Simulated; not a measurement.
**Optical response of Cs2CdCl4**

Wanted: where Cs2CdCl4 starts to absorb, how strongly, and its refractive index.

Program: an electronic-structure code. Level of theory: DFT, PBE, plane-wave PAW, default files, scalar-relativistic, independent-particle optical response without local fields. Results are calculated unless marked as measured.

### 1. The starting structure

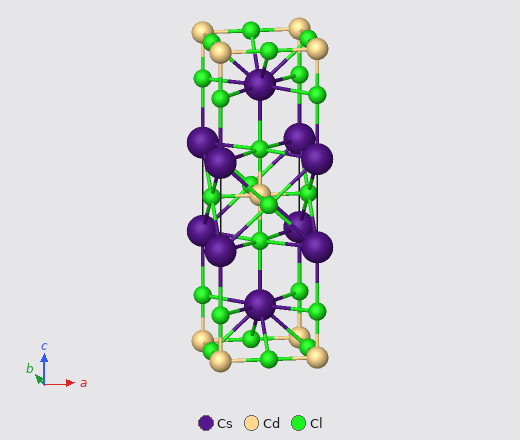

The cell as given, slightly off an axis (caesium purple, cadmium orange, chlorine green). This picture shows the conventional cell, with its axes. Some periodic images of atoms are drawn too.

### 2. Ground state and bands

The self-consistent density comes first; it also tells whether there is a gap, which decides the occupations and the need for a Drude term.

This step: DFT, PBE, plane-wave PAW, default files, scalar-relativistic, ground state.

input.yaml

```yaml
crystal:
  lattice:
    - [-2.63, 2.63, 8.44]
    - [2.63, -2.63, 8.44]
    - [2.63, 2.63, -8.44]
  atoms:
    - { symbol: Cs, position: [0.643, 0.643, 0.0] }
    - { symbol: Cs, position: [0.357, 0.357, 0.0] }
    - { symbol: Cd, position: [0.0, 0.0, 0.0] }
    - { symbol: Cl, position: [0.0, 0.5, 0.5] }
    - { symbol: Cl, position: [0.5, 0.0, 0.5] }
    - { symbol: Cl, position: [0.851, 0.851, 0.0] }
    - { symbol: Cl, position: [0.149, 0.149, 0.0] }
kpoints:
  mp_grid: { grid: [6, 6, 6] }
  band_path:
    path:
      - [[0.0, 0.0, 0.0], [-0.5, 0.5, 0.0], [-0.5, 0.5, -0.04855082], [-0.27427541, 0.27427541, -0.27427541], [0.0, 0.0, 0.0], [0.5, 0.5, -0.5], [0.27427541, 0.72572459, -0.72572459], [0.0, 0.5, -0.5], [-0.25, 0.75, -0.25], [0.04855082, 0.95144918, -0.5], [0.5, 0.5, -0.5]]
      - [[-0.5, 0.5, 0.0], [-0.25, 0.75, -0.25]]
    npoints: 5
scf:
  occupations: { method: fermi_dirac, width: 0.05 }
  n_extra_bands: 11
hamiltonian:
  xc: pbe
  pseudopotentials: { kind: paw }
output:
  forces: true
  stress: true
  populations: true
  write_bands: true
  write_density: true
  write_potential: true
  elf: true
  volumetric_format: npy
```

On the command line:

```bash
dft run input.yaml --threads 4 --pin off --max-ram 8192MiB --backend cpu --events-out ev --progress --plain --runs-dir out
```

Numbers of over 12 decimals in the logs are rounded to 6 here.

Log:

```text
basis.fft_grid_basis auto: the FFT boxes are laid along the combinations [[1, -1, 0], [0, 1, 0], [1, 0, 1]] of the cell's own vectors, 7.439, 9.223 and 5.260 Å long. The dense box has 50×64×36 points. Along the cell's own vectors, as sized, it would have 64×64×64, 2.28 times as many. Of the 16 symmetry operations that the crystal satisfies within crystal.symmetry.tolerance (time reversal apart; of a slab, those that  [...]
scf.n_extra_bands = 11 over 33 filled bands (N_el = 66.0): the run solves 44 bands
Engine: dft, x86_64-unknown-linux-gnu
Pseudopotentials: kind: paw
Pseudopotential: Cs, paw, valence charge 9, recommended cutoff 420 eV (normal), Cs.paw
Pseudopotential: Cd, paw, valence charge 20, recommended cutoff 420 eV (normal), Cd.paw
Pseudopotential: Cl, paw, valence charge 7, recommended cutoff 420 eV (normal), Cl.paw
Functional definition: PBE
  parameter kappa = 0.804
  parameter beta = 0.066725
  exchange = pbe_x(kappa = kappa, mu = beta*pi^2/3)
  correlation = pbe_c(beta = beta)
Crystal: 7 atoms, lattice volume = 233.515 Å³
Basis set: ecut = 420 eV, 4589 PW (Γ), FFT grids on a1−a2, a2, a1+a3, exchange–correlation on 100×128×72 points (8 copies of the dense FFT grid, shifted against one another)
Bands: 44, of which v1, the nominal top of the filled ones, is band 33 counted from 1 (32 counted from 0)
Symmetry: 16 space group operations
Space group: I4/mmm (ITA 139), of the structure as read, at distance tolerance 6.2e-5 Å
k-points: 30 of 216
Non-local potential: Cs, projectors of the file, l = 0: 3, l = 1: 2, l = 2: 2, l = 3: 2
Non-local potential: Cd, projectors of the file, l = 0: 3, l = 1: 2, l = 2: 2, l = 3: 1
Non-local potential: Cl, projectors of the file, l = 0: 2, l = 1: 2, l = 2: 2
PAW form: soft (Blöchl's): semilocal exchange-correlation on the pseudo side does not see the compensation charge
PAW one-centre angular grid: Cs, 194 points (default); XC on 64 Gauss nodes
PAW one-centre angular grid: Cd, 590 points (default); XC on 64 Gauss nodes
PAW one-centre angular grid: Cl, 110 points (default); XC on 64 Gauss nodes
Initial density: superposition of atomic densities (neutral atoms: chi_scale 0, normalization atom), corrected by the library's trained network
Initial wavefunctions: pseudopotential atomic-orbital guess
Functional: x = pbe(κ = 0.804, μ = 0.219515), c = pbe(β = 0.066725)
SCF iter   1: F=—  HF=-23925.446030 eV  |F-HF|=—  |Δ(HF+E_count)|=         —  Δρ=3.59e-4  dr2=4.19e-4  ethr=1.77e-3  ⟨swp⟩=8.6  Hψ=6445  notcnv=0  defer=22
preconditioner: auto → Resta (q_TF=auto, 2.210 Å⁻¹)  ε∞=3.0  [insulator: Δε(μ)=3.375 eV  Ē_g=13.234 eV  σ=0.050 eV  W_gap=1.00  n_scr=32 (ndim 8)  ℏωp=18.5 eV  f_vac=0.123  D(μ)=0.00/eV (n_scr^D=0)  ε∞_Penn≈3.0]
SCF iter   2: F=—  HF=-23925.447993 eV  |F-HF|=—  |Δ(HF+E_count)|=   1.96e-3  Δρ=2.61e-4  dr2=2.23e-4  ethr=6.35e-7  ⟨swp⟩=3.1  Hψ=3004  notcnv=0  defer=62
SCF iter   3: F=—  HF=-23925.448007 eV  |F-HF|=—  |Δ(HF+E_count)|=   1.45e-5  Δρ=1.08e-4  dr2=3.44e-5  ethr=3.39e-7  ⟨swp⟩=2.0  Hψ=1532  notcnv=0  defer=62
SCF iter   4: F=—  HF=-23925.447970 eV  |F-HF|=—  |Δ(HF+E_count)|=   3.66e-5  Δρ=2.24e-5  dr2=1.61e-6  ethr=5.22e-8  ⟨swp⟩=2.0  Hψ=1963  notcnv=0  defer=62
SCF iter   5: F=—  HF=-23925.447972 eV  |F-HF|=—  |Δ(HF+E_count)|=   1.05e-6  Δρ=9.26e-6  dr2=2.25e-7  ethr=2.44e-9  ⟨swp⟩=2.0  Hψ=1772  notcnv=0  defer=62
SCF iter   6: F=-23925.447972 eV  HF=-23925.447972 eV  |F-HF|=1.30e-8  |Δ(HF+E_count)|=   3.82e-8  Δρ=3.24e-6  dr2=2.31e-8  ethr=1.52e-10  ⟨swp⟩=15.2  Hψ=10013  notcnv=0
SCF 1 converged in 6 iterations: F = -23925.447972 eV  dr2 = 2.31e-8
  greatest PAW one-centre occupation: 1.000 electrons in one spin orbital (limit 2), on the Cd atom at site 2 (counted from 0), in its partial waves of l = 0
NSCF: frozen V_eff on 57 k-points
SCF converged after 6 iterations
Free energy (F): -23925.447972 eV
Harris-Foulkes:  -23925.447972 eV  (|F-HF|=1.30e-8)
Internal energy: -23925.447972 eV  (E = F + TS)
E sigma→0 (E₀):  -23925.447972 eV
Fermi energy:    4.615661 eV
--- Per-component energies (eV) ---
  E_band       = -728.622859
  E_kinetic    = 1437.703085
  E_local      = -7450.277480  (includes V_loc(G=0)·N_el)
  E_nonlocal   = 209.688835
  E_hartree    = 3305.866125
  E_xc         = -956.196396
  E_vxc        = -965.654643  (∫ρ·V_xc dr)
  E_paw        = -16855.709014  (= ΣΔE_a)
  E_vpaw       = -571.826221  (= ΣTr[D̂ρ^β])
  E_aug_tail   = 0.000370  (compensation charges beyond the density's cutoff)
  E_ewald      = -3616.523498
  E_smearing   = -0.000000  (= −TS)
  E_closure    = 0.000000  (closes the sum)
  Σ components = -23925.447972   (vs F -23925.447972, Δ=0.00e0)
--- Forces (eV/Å), atoms counted from 1 ---
  atom   1  Cs    -0.00000000    -0.00000000    -0.03053436
  atom   2  Cs    -0.00000000    -0.00000000     0.03053436
  atom   3  Cd    -0.00000000    -0.00000000    -0.00000000
  atom   4  Cl     0.00000000     0.00000000    -0.00000000
  atom   5  Cl     0.00000000     0.00000000    -0.00000000
  atom   6  Cl     0.00000000    -0.00000000    -0.60656309
  atom   7  Cl    -0.00000000    -0.00000000     0.60656309
  max |Σ_I F_I| component: 1.71e-18 eV/Å
--- Stress (GPa, compression-positive) ---
        1.600854       0.000000       0.000000
        0.000000       1.600854       0.000000
       -0.000000      -0.000000       2.332523
  P = ⅓ Tr σ = 1.8447 GPa (18.447 kbar)
--- Band table (eV; the first three rows and the last of 30) ---
  k-point 0: bands = [... 29 lower, 2.0907, 2.1880, 2.2763, 2.2763, 6.2492, 8.1341, 9.0464, 9.3163, ... 7 higher]
  k-point 1: bands = [... 29 lower, 2.2109, 2.2119, 2.3248, 2.3611, 6.8588, 8.6069, 9.0176, 9.8037, ... 7 higher]
  k-point 2: bands = [... 29 lower, 2.3360, 2.4228, 2.5372, 2.5782, 8.1920, 8.9600, 9.1533, 9.8952, ... 7 higher]
  k-point 29: bands = [... 29 lower, 2.1038, 2.1038, 2.2905, 2.2905, 6.5410, 8.3619, 8.5094, 9.1575, ... 7 higher]
--- Löwdin populations: 7 sites ---
  site symbol       q [e]
     0     Cs      8.2174
     1     Cs      8.2174
     2     Cd     18.6178
     3     Cl      7.6622
     4     Cl      7.6622
     5     Cl      7.6651
     6     Cl      7.6651
  spilling = 0.004437 (of n_electrons = 66.000000)
```

Elapsed: 13 s, on 4 threads of Intel Xeon Platinum 8488C (Sapphire Rapids), shared host; peak memory 0.92 GiB.

This step gave:

- free energy: -23925.4480 eV
- Fermi energy: 4.616 eV
- gap by band count: 3.387 eV
- electrons: 66
- symmetry operations: 16
- pressure: 1.845 GPa
- gap on the k-mesh: 3.387 eV
- volume: 233.5 Å³
- gap on the path: 3.387 eV
- least direct gap on the path: 3.973 eV

There is a gap, 3.39 eV on the path, so no carriers' term is needed. The cell is left with a pressure of 1.8 GPa and forces up to 0.61 eV/Å, as it stands unrelaxed at this level.

The electronic bands at the labelled points (eV, zero at the Fermi level; v1 is the highest filled band, c1 the lowest empty one):

```tsv
point	v4	v3	v2	v1	c1	c2	c3	c4
Γ	-2.52	-2.43	-2.34	-2.34	1.63	3.52	4.43	4.70
X	-2.15	-2.14	-1.87	-1.75	3.86	4.62	4.72	4.85
Y	-2.17	-2.14	-1.88	-1.80	3.91	4.50	4.62	4.88
S	-2.54	-2.52	-2.14	-1.85	3.46	4.61	4.68	5.62
Γ	-2.52	-2.43	-2.34	-2.34	1.63	3.52	4.43	4.70
Z	-2.51	-2.51	-2.33	-2.33	1.93	3.75	3.89	4.54
S1	-2.54	-2.52	-2.14	-1.85	3.46	4.61	4.68	5.62
N	-2.53	-2.51	-2.14	-1.86	3.57	4.51	4.79	5.61
P	-2.19	-2.15	-1.88	-1.75	4.10	4.10	4.74	5.05
Y1	-2.17	-2.14	-1.88	-1.80	3.91	4.50	4.62	4.88
Z	-2.51	-2.51	-2.33	-2.33	1.93	3.75	3.89	4.54
jump to X	-2.15	-2.14	-1.87	-1.75	3.86	4.62	4.72	4.85
P	-2.19	-2.15	-1.88	-1.75	4.10	4.10	4.74	5.05
```

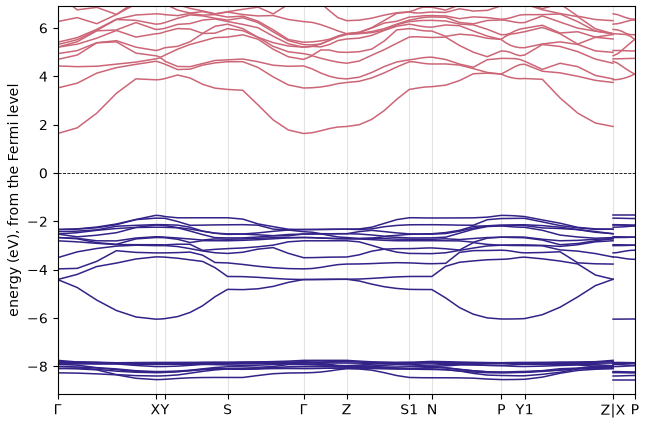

Electronic bands along the path; lines of filled and empty bands in two colours.

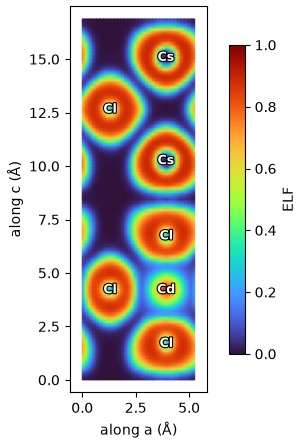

ELF in the ac plane of the conventional cell at fractional y = 0.000, with atoms of Cs and Cd and Cl within 0.2 Å of it. It is the smooth field of the valence electrons, not physical close to the nuclei. The map starts off the cell's origin, so that atoms lie inside it.

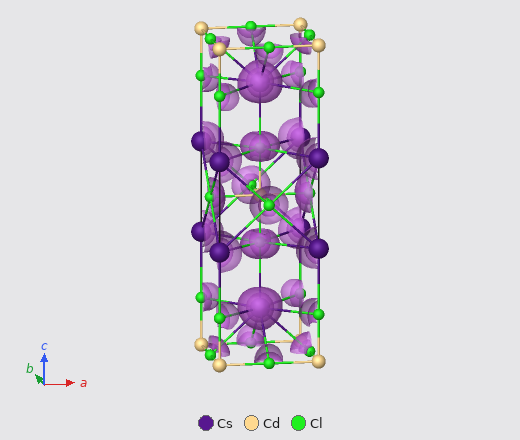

Surface of ELF = 0.84.

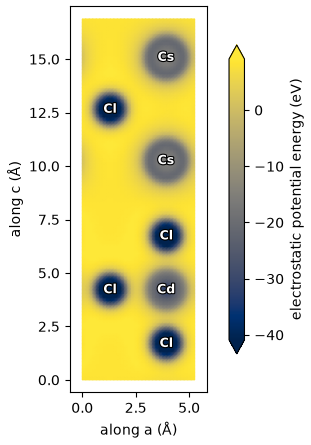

Electrostatic potential energy in the ac plane of the conventional cell at fractional y = 0.000, with atoms of Cs and Cd and Cl within 0.2 Å of it. With pseudopotentials it is smooth inside the atoms' cores, unlike the true potential. The map starts off the cell's origin, so that atoms lie inside it.

### 3. Spectrum

With the density converged, the vertical transitions are summed over the zone.

This step: DFT, PBE, plane-wave PAW, default files, scalar-relativistic, independent-particle optical response without local fields.

input.yaml, the sections that differ from step 2:

```yaml
kpoints:
  mp_grid: { grid: [6, 6, 6] }
scf:
  occupations: { method: fixed }
output:
  optics:
    e_range: [0, 14]
    de: 0.05
    sigma: 0.15
    nscf_kmesh: { grid: [6, 6, 6] }
    bands: { spectra_wanted_up_to: 14 }
# crystal, hamiltonian: as in step 2
```

Log:

```text
[...]
Crystal: 7 atoms, lattice volume = 233.515 Å³
Basis set: ecut = 420 eV, 4589 PW (Γ), FFT grids on a1+a3, a2+a3, a3
Bands: 40, of which v1, the nominal top of the filled ones, is band 33 counted from 1 (32 counted from 0)
Symmetry: 16 space group operations
[...]
k-points: 30 of 216
[...]
SCF iter   1: F=—  HF=-23925.446201 eV  |F-HF|=—  |Δ(HF+E_count)|=         —  Δρ=3.38e-4  dr2=3.54e-4  ethr=1.77e-3  ⟨swp⟩=5.5  Hψ=4151  notcnv=0  defer=123
[...]
SCF iter   9: F=-23925.448053 eV  HF=-23925.448053 eV  |F-HF|=3.64e-12  |Δ(HF+E_count)|=  8.37e-11  Δρ=2.53e-8  dr2=2.40e-12  ethr=1.00e-12  ⟨swp⟩=13.4  Hψ=6163  notcnv=0
SCF 1 converged in 9 iterations: F = -23925.448053 eV  dr2 = 2.40e-12
[...]
NSCF: frozen V_eff on 30 k-points
[...]
output.optics: what the bands over the 97 summed would add to eps1, eps2 and the energy-loss function is held between a lower and an upper bound (7 Lanczos steps). eps1, eps2 and their loss function (loss_summed_bands) are given on every row as the summed bands alone make them. Along an axis, on a row where the two bounds hold the loss function to about 1 % of the greater of itself and 0.5 % of |1/eps|, its cell (loss_completed) is given, with the completed eps1 and eps2 that it is formed of (a cell that is left empty reads nan in the table and null in the record). The two bounds hold it so along every axis on all 281 rows up to 14.000 eV. [rest of the remark cut]
SCF converged after 9 iterations
Free energy (F): -23925.448053 eV
[...]
Internal energy: -23925.448053 eV  (E = F + TS)
E sigma→0 (E₀):  -23925.448053 eV
Fermi energy:    2.861965 eV
[...]
--- Band table (eV; the first three rows and the last of 30) ---
  k-point 0: bands = [... 29 lower, 2.0908, 2.1880, 2.2763, 2.2763, 6.2492, 8.1341, 9.0464, 9.3164, ... 3 higher]
  k-point 1: bands = [... 29 lower, 2.2109, 2.2120, 2.3248, 2.3612, 6.8587, 8.6069, 9.0176, 9.8037, ... 3 higher]
  k-point 2: bands = [... 29 lower, 2.3361, 2.4229, 2.5371, 2.5782, 8.1920, 8.9600, 9.1533, 9.8952, ... 3 higher]
  k-point 29: bands = [... 29 lower, 2.1039, 2.1039, 2.2905, 2.2905, 6.5410, 8.3620, 8.5095, 9.1575, ... 3 higher]
```

Wall time 60 s (4 threads); peak memory 2.5 GiB; 3.6 min of CPU time.

This step gave:

| Quantity | Value |
| --- | --- |
| electronic dielectric constant ε∞, mean over x, y and z (by symmetry where fewer were run) | 3.201 |
| absorption onset, first axis (α over 10⁴ cm⁻¹, or the direct gap if that lies higher) | 3.973 eV |
| main peak of Im epsilon, first axis | 8.349 eV |
| least direct gap on the mesh | 3.973 eV |
| bands summed | 97 |
| spectra valid up to | 19.79 eV |
| program's estimate of the k-sum error in Im epsilon | 0.35 % |
| electrons in the f-sum | 43.46 |

The Im ε has structure finer than the step of the table below, so its rows give means over 0.5 eV, whole bins alone (the curve runs from 0 to 14 eV). Peaks (eV: height): E ∥ x or y 6.30: 2.99, 8.35: 4.40, 12.25: 3.68, 13.75: 3.93; E ∥ z 6.25: 3.70, 7.75: 3.96, 12.30: 3.75, 13.20: 3.27.

Im ε against photon energy; means over each step:

```tsv
photon energy (eV)	E ∥ x or y	E ∥ z
3.5	3.3e-4	9.0e-5
4.0	0.289	0.235
4.5	1.15	0.789
5.0	1.22	0.707
5.5	1.07	0.836
6.0	1.99	2.42
6.5	2.54	2.94
7.0	2.12	2.93
7.5	2.80	3.57
8.0	3.42	3.38
8.5	3.86	2.98
9.0	2.95	3.05
9.5	2.73	2.74
10.0	1.94	2.38
10.5	1.78	2.20
11.0	2.13	2.59
11.5	2.41	2.60
12.0	3.33	2.86
12.5	2.97	3.10
13.0	2.36	2.87
13.5	3.50	3.17
```

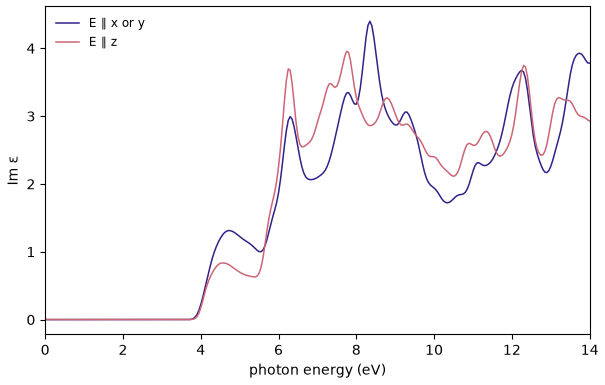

Im ε, plotted against photon energy.

Re ε against photon energy:

```tsv
photon energy (eV)	E ∥ x or y	E ∥ z
0	3.19	3.21
1	3.23	3.25
2	3.34	3.35
3	3.59	3.58
4	4.49	4.37
5	3.88	4.15
6	4.80	5.55
7	3.63	4.00
8	3.32	2.06
9	1.69	1.72
10	1.34	1.54
11	2.26	1.82
12	2.10	2.00
13	1.53	1.43
14	0.378	0.190
```

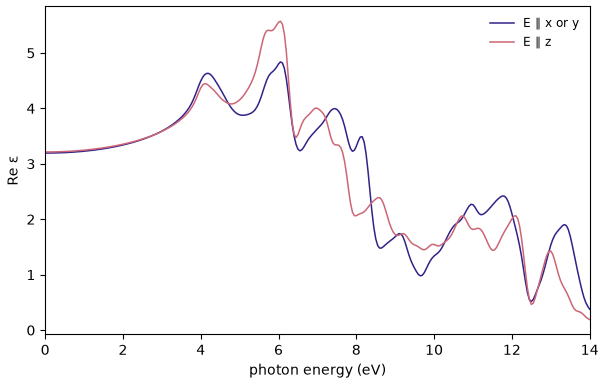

Re ε, plotted against photon energy.

The loss function −Im 1/ε at q → 0 has structure finer than the step of the table below, so its rows give means over 1 eV, whole bins alone (the curve runs from 0 to 14 eV). Peaks (eV: height): E ∥ x or y 9.8: 0.374, 12.7: 0.380; E ∥ z 10.2: 0.302, 11.6: 0.298, 12.7: 0.368.

Table of loss function −Im 1/ε at q → 0 by energy loss; means over each step:

```tsv
energy loss (eV)	E ∥ x or y	E ∥ z
3	0	0
4	0.0189	0.0159
5	0.0687	0.0387
6	0.0843	0.0757
7	0.123	0.128
8	0.151	0.197
9	0.260	0.239
10	0.334	0.293
11	0.236	0.258
12	0.231	0.260
13	0.305	0.310
```

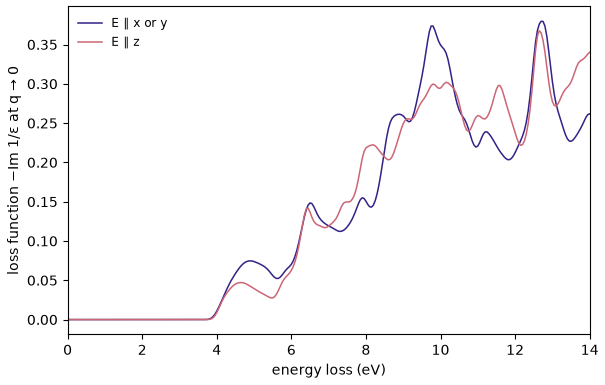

Loss function −Im 1/ε at q → 0 against energy loss.

Values under 1 per cm are given as 1. Absorption coefficient against photon energy:

```tsv
photon energy (eV)	E ∥ x or y (1/cm)	E ∥ z (1/cm)
0	1	1
1	1	1
2	1	1
3	1	1
4	20897	16513
5	1.6e5	86691
6	2.5e5	2.8e5
7	3.8e5	4.9e5
8	6.5e5	7.7e5
9	8.3e5	8.6e5
10	7.2e5	8.2e5
11	7.4e5	9.1e5
12	1.2e6	1.0e6
13	1.0e6	1.3e6
14	1.9e6	1.7e6
```

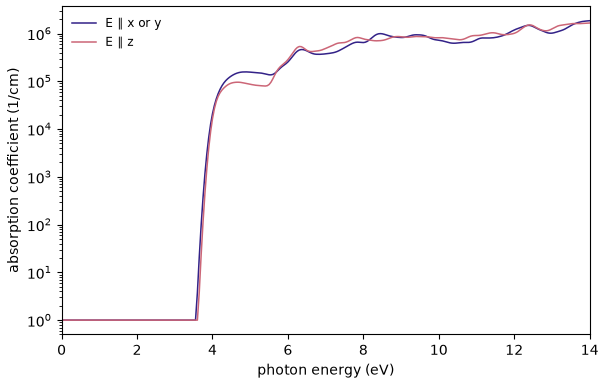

Absorption coefficient against photon energy.

Table of refractive index n and extinction k by photon energy:

```tsv
photon energy (eV)	n, E ∥ x or y	k, E ∥ x or y	n, E ∥ z	k, E ∥ z
0	1.79	0	1.79	0
2	1.83	0	1.83	0
4	2.12	0.0515	2.09	0.0407
6	2.23	0.419	2.40	0.468
8	1.99	0.799	1.72	0.951
10	1.36	0.714	1.48	0.809
12	1.75	0.976	1.64	0.831
14	1.45	1.31	1.25	1.17
```

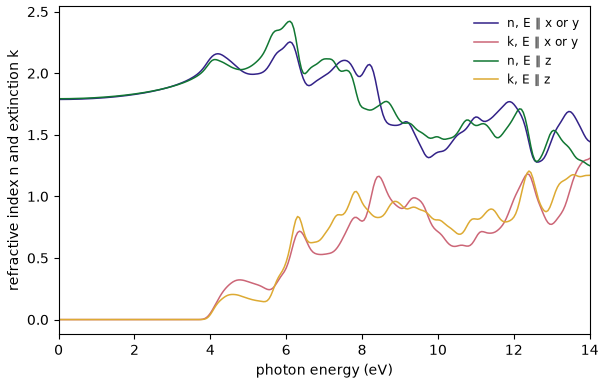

Refractive index n and extinction k, plotted against photon energy.

Optical constants at common wavelengths, from n + ik = √ε:

```tsv
wavelength (nm)	n xy	k xy	R (%) xy	1/α xy	n z	k z	R (%) z	1/α z
1550	1.79	0.000	8.1	over 1 mm	1.80	0.000	8.1	over 1 mm
1064	1.80	0.000	8.2	over 1 mm	1.81	0.000	8.2	over 1 mm
800	1.81	0.000	8.3	over 1 mm	1.82	0.000	8.4	over 1 mm
532	1.84	0.000	8.8	over 1 mm	1.85	0.000	8.9	over 1 mm
308	2.13	0.064	13.1	383 nm	2.10	0.053	12.6	462 nm
248	1.99	0.307	12.0	64 nm	2.05	0.171	12.1	115 nm
193	1.98	0.700	15.5	22 nm	2.02	0.757	16.6	20 nm
```

Rows near the edge hang on the gap, which this functional as a rule makes too small, and phonon-assisted absorption is left out.

Through 1 µm of it, D65 light comes out colourless (x = 0.314, y = 0.330; 84 % transmitted).

The f-sum over the summed bands holds 43.5 of the cell's 66 electrons outside the frozen cores, 20 of which lie in bands more than 12 eV below the Fermi level, whose transitions come at higher energies. Up to 14 eV the strength has a mean oscillator energy of 9.2 eV, and these transitions give 80 % of ε∞ − 1 along x; the rest comes from higher ones.

(Part 1 of 2 ends here.)

[Logs are printed without paths, hosts, clocks, repeated set-up lines and the standing remarks that a program may print on its own settings, such as how far it seeks lower states.]

[Hosts, paths, dates, database ids (printed as entryN), source tags and the programs' standing remarks are cut or masked in the printed files.]
